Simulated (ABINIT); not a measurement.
Run report: YC2, optical-spectrum calculation (part 1 of 2)

YC2 (I4/mmm, 3 atoms in the cell), computed with Kohn-Sham DFT of a periodic cell, PBEsol, PseudoDojo NC SR PBEsol v0.4.1 standard, no spin polarisation (ABINIT 10.8.3).

The structure derives from an entry of the Crystallography Open Database.

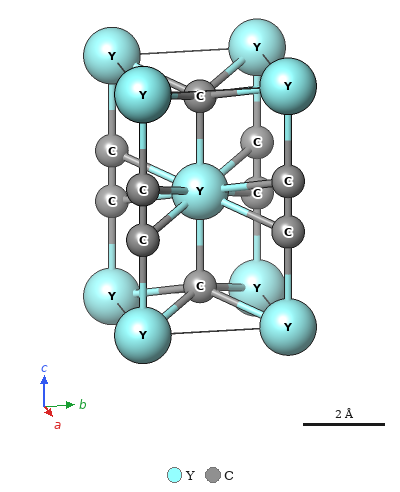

Fig. 1: The input geometry (ball-and-stick view of the cell 2 times as large as that of the calculation, set on its symmetry axes, seen slightly off an axis). An atom can appear more than once, as a periodic image. Near neighbours in the periodic cell (some may lie outside the picture): Y has 10 C at 2.44 to 2.68 Å; C has 1 C at 1.30 Å and 5 Y at 2.44 to 2.68 Å.

## Key numbers

- outcome: converged
- space group (tolerance 0.01 Å): I4/mmm (139)
- electrons treated: 19
- free energy: −1437.1667 eV
- Fermi energy: 8.325 eV
- gap on the k-point mesh: none (metallic)
- pressure: −3.48 GPa
- largest force (length of the vector): 0.328 eV/Å
- hardware: 1 thread of Intel Xeon @ 2.50GHz (Skylake/Cascade Lake), 32 GiB of memory available, shared host
- wall time: 14 min
- peak memory: 1.8 GiB

Points of doubt noted for this run: no intraband term.

## Input
```
# Datasets
ndtset 3

# Pseudopotentials
pp_dirpath "./"
pseudos "Y.upf, C.upf"

# Structure
acell 4.0415327557 4.0415327557 4.0415327557 Angstrom
rprim
    -0.4549140416     0.4549140416     0.7655758810
     0.4549140416    -0.4549140416     0.7655758810
     0.4549140416     0.4549140416    -0.7655758810
ntypat 2
znucl 39 6
natom 3
typat 1 2 2
xred
            0.0            0.0            0.0
   0.6049000000   0.6049000000            0.0
   0.3951000000   0.3951000000            0.0

# Plane-wave basis
ecut 1006.821291 eV

# k points
ngkpt 12 12 12
nshiftk 1
shiftk 0.0 0.0 0.0
istwfk *1

# Exchange and correlation
ixc -116133

# Bands and occupations
occopt 3
tsmear 0.05 eV

# SCF cycle
nstep 80

# Output
iomode 3
prteig 0
prtebands 0

# Dataset 1: ground state
nband1 14
tolvrs1 1.0e-12
prtden1 1
prtwf1 0
kptopt1 1

# Dataset 2: empty bands at fixed density
iscf2 -3
getden2 1
nband2 20
nbdbuf2 4
tolwfr2 1.0e-12
nstep2 120
prtden2 0
kptopt2 1

# Dataset 3: wave functions and velocity matrix elements in the full zone
optdriver3 8
wfk_task3 "wfk_optics_fullbz"
getwfk3 2
nband3 16
kptopt3 1
prtevk3 1
inclvkb3 2
```

## File optic.abi
```
&FILES
 ddkfile_1 = 'runo_DS3_1_EVK.nc',
 ddkfile_2 = 'runo_DS3_2_EVK.nc',
 ddkfile_3 = 'runo_DS3_3_EVK.nc',
 wfkfile = 'runo_DS3_WFK.nc'
/
&PARAMETERS
 broadening = 0.001837,
 domega = 0.002,
 maxomega = 0.8,
 scissor = 0.000000,
 tolerance = 0.002
/
&COMPUTATIONS
 num_lin_comp = 2,
 lin_comp = 11,33,
 num_nonlin_comp = 0
/
```

Launched with:
```bash
abinit run.abi > log 2>&1
optic optic.abi > optic.log 2>&1
```

## Output
```
.Version 10.8.3 of ABINIT
 DATASET    1 : space group I4/m m m (#139); Bravais tI (body-center tetrag.)
================================================================================
 Values of the parameters that define the memory need for DATASET  1.
     intxc =       0    ionmov =       0      iscf =       7    lmnmax =       6
     lnmax =       6     mgfft =      45  mpssoang =       3    mqgrid =    3001
     natom =       3  nloc_mem =       1    nspden =       1   nspinor =       1
    nsppol =       1      nsym =      16    n1xccc =    2501    ntypat =       2
    occopt =       3   xclevel =       2
       mpw =        3061          nfft =       91125          nkpt =         163
================================================================================
================================================================================

 DATASET    2 : space group I4/m m m (#139); Bravais tI (body-center tetrag.)
================================================================================
 Values of the parameters that define the memory need for DATASET  2.
     intxc =       0    ionmov =       0      iscf =      -3    lmnmax =       6
     lnmax =       6     mgfft =      45  mpssoang =       3    mqgrid =    3001
     natom =       3  nloc_mem =       1    nspden =       1   nspinor =       1
    nsppol =       1      nsym =      16    n1xccc =    2501    ntypat =       2
    occopt =       3   xclevel =       2
       mpw =        3061          nfft =       91125          nkpt =         163
================================================================================
================================================================================

 DATASET    3 : space group I4/m m m (#139); Bravais tI (body-center tetrag.)
================================================================================
 Values of the parameters that define the memory need for DATASET  3.
     intxc =       0    ionmov =       0      iscf =       7    lmnmax =       6
     lnmax =       6     mgfft =      45  mpssoang =       3    mqgrid =    3001
     natom =       3  nloc_mem =       1    nspden =       1   nspinor =       1
    nsppol =       1      nsym =      16    n1xccc =    2501    ntypat =       2
    occopt =       3   xclevel =       2
       mpw =        3061          nfft =       91125          nkpt =         163
================================================================================
================================================================================

--------------------------------------------------------------------------------
------------- Echo of variables that govern the present computation ------------
--------------------------------------------------------------------------------
 -outvars: echo values of preprocessed input variables --------
            acell      7.6373900372E+00  7.6373900372E+00  7.6373900372E+00 Bohr
              amu      8.89058500E+01  1.20110000E+01
             ecut      3.70000000E+01 Hartree
           getden1          0
           getden2          1
           getden3          0
           getwfk1          0
           getwfk2          0
           getwfk3          2
             iscf1          7
             iscf2         -3
             iscf3          7
                       outvar_i_n : Printing only first  50 k-points.
              ixc     -116133
           jdtset        1    2    3
                       outvar_i_n : Printing only first  50 k-points.
         kptrlatt       12    0    0      0   12    0      0    0   12
          kptrlen      8.33845433E+01
            natom           3
            nband1         14
            nband2         20
            nband3         16
           nbdbuf1          0
           nbdbuf2          4
           nbdbuf3          0
           ndtset           3
            ngfft          45      45      45
             nkpt         163
            nstep1         80
            nstep2        120
            nstep3         80
             nsym          16
           ntypat           2
                       prtocc : prtvol=0, do not print more k-points.
                       prtocc : prtvol=0, do not print more k-points.
                       prtocc : prtvol=0, do not print more k-points.
           occopt           3
        optdriver1          0
        optdriver2          0
        optdriver3          8
           prtden1          1
           prtden2          0
           prtden3          1
        prtebands           0
           prteig           0
           prtevk1          0
           prtevk2          0
           prtevk3          1
            prtwf1          0
            prtwf2          1
            prtwf3          1
            rprim     -4.5491404160E-01  4.5491404160E-01  7.6557588100E-01
                       4.5491404160E-01 -4.5491404160E-01  7.6557588100E-01
                       4.5491404160E-01  4.5491404160E-01 -7.6557588100E-01
          spgroup         139
           tolvrs1     1.00000000E-12
           tolvrs2     0.00000000E+00
           tolvrs3     0.00000000E+00
           tolwfr1     0.00000000E+00
           tolwfr2     1.00000000E-12
           tolwfr3     0.00000000E+00
           tsmear      1.83746611E-03 Hartree
            typat      1  2  2
         wfk_task1          0
         wfk_task2          0
         wfk_task3          7
                       outvars : Printing only first  50 k-points.
           xangst      0.0000000000E+00  0.0000000000E+00  0.0000000000E+00
                      -6.3200506883E-17  2.3080470977E-18  3.7432421800E+00
                      -7.3751269055E-17  3.3978396082E-17  2.4449578200E+00
            xcart      0.0000000000E+00  0.0000000000E+00  0.0000000000E+00
                      -1.1943164903E-16  4.3615769003E-18  7.0737025432E+00
                      -1.3936969995E-16  6.4209862793E-17  4.6203006692E+00
             xred      0.0000000000E+00  0.0000000000E+00  0.0000000000E+00
                       6.0490000000E-01  6.0490000000E-01 -1.6559914003E-17
                       3.9510000000E-01  3.9510000000E-01 -1.0816369685E-17
            znucl       39.00000    6.00000

================================================================================

 chkinp: Checking input parameters for consistency, jdtset=   1.

 chkinp: Checking input parameters for consistency, jdtset=   2.

 chkinp: Checking input parameters for consistency, jdtset=   3.

================================================================================
== DATASET  1 ==================================================================

--- !DatasetInfo
iteration_state: {dtset: 1, }
dimensions: {natom: 3, nkpt: 163, mband: 14, nsppol: 1, nspinor: 1, nspden: 1, mpw: 3061, }
cutoff_energies: {ecut:  37.0, pawecutdg:  -1.0, }
electrons: {nelect:   1.90000000E+01, charge:   0.00000000E+00, occopt:   3.00000000E+00, tsmear:   1.83746611E-03, }
meta: {optdriver: 0, ionmov: 0, optcell: 0, iscf: 7, paral_kgb: 0, }
...

 Real(R)+Recip(G) space primitive vectors, cartesian coordinates (Bohr,Bohr^-1):
 R(1)= -3.4743560  3.4743560  5.8470016  G(1)=  0.0000000  0.1439116  0.0855139
 R(2)=  3.4743560 -3.4743560  5.8470016  G(2)=  0.1439116  0.0000000  0.0855139
 R(3)=  3.4743560  3.4743560 -5.8470016  G(3)=  0.1439116  0.1439116  0.0000000
 Unit cell volume ucvol=  2.8232012E+02 bohr^3
 Angles (23,13,12)=  1.25881193E+02  1.25881193E+02  8.00834956E+01 degrees

 getcut: wavevector=  0.0000  0.0000  0.0000  ngfft=  45  45  45
         ecut(hartree)=     37.000   => boxcut(ratio)=   2.10408

--- Pseudopotential description ------------------------------------------------
- pspini: atom type   1  psp file is ./Y.upf
  39.00000  11.00000  180301                  znucl, zion, pspdat
12 -116133 2 -1 1746                          pspcod,pspxc,lmax,lloc,mmax
     nproj     2     2     2

- pspini: atom type   2  psp file is ./C.upf
   6.00000   4.00000  180301                  znucl, zion, pspdat
12 -116133 1 -1 1248                          pspcod,pspxc,lmax,lloc,mmax
     nproj     2     2     0

   5.17675721E+02                                ecore*ucvol(ha*bohr**3)
--------------------------------------------------------------------------------

================================================================================

--- !BeginCycle
iteration_state: {dtset: 1, }
solver: {iscf: 7, nstep: 80, nline: 4, wfoptalg: 0, }
tolerances: {tolvrs: 1.00E-12, }
...

     iter   Etot(hartree)      deltaE(h)  residm     vres2
 ETOT  1  -52.665155966460    -5.267E+01 7.444E-02 1.194E+03
 ETOT  2  -52.763505451001    -9.835E-02 7.351E-02 4.279E+02
 ETOT  3  -52.814505366381    -5.100E-02 1.957E-02 3.245E+00
 ETOT  4  -52.814897456481    -3.921E-04 3.773E-03 3.307E-02
 ETOT  5  -52.814900783245    -3.327E-06 2.853E-03 7.386E-04
 ETOT  6  -52.814900827840    -4.459E-08 3.591E-03 1.305E-04
 ETOT  7  -52.814900842655    -1.482E-08 1.145E-03 3.501E-07
 ETOT  8  -52.814900842706    -5.024E-11 2.198E-03 9.523E-09
 ETOT  9  -52.814900842707    -1.030E-12 9.899E-04 1.006E-10
 ETOT 10  -52.814900842705     1.570E-12 6.497E-04 1.027E-11
 ETOT 11  -52.814900842707    -1.549E-12 5.125E-04 5.898E-14

 At SCF step   11       vres2   =  5.90E-14 < tolvrs=  1.00E-12 =>converged.

 Cartesian components of stress tensor (hartree/bohr^3)
  sigma(1 1)=  1.36718201E-04  sigma(3 2)=  0.00000000E+00
  sigma(2 2)=  1.36718201E-04  sigma(3 1)=  0.00000000E+00
  sigma(3 3)=  8.14387286E-05  sigma(2 1)=  0.00000000E+00
```
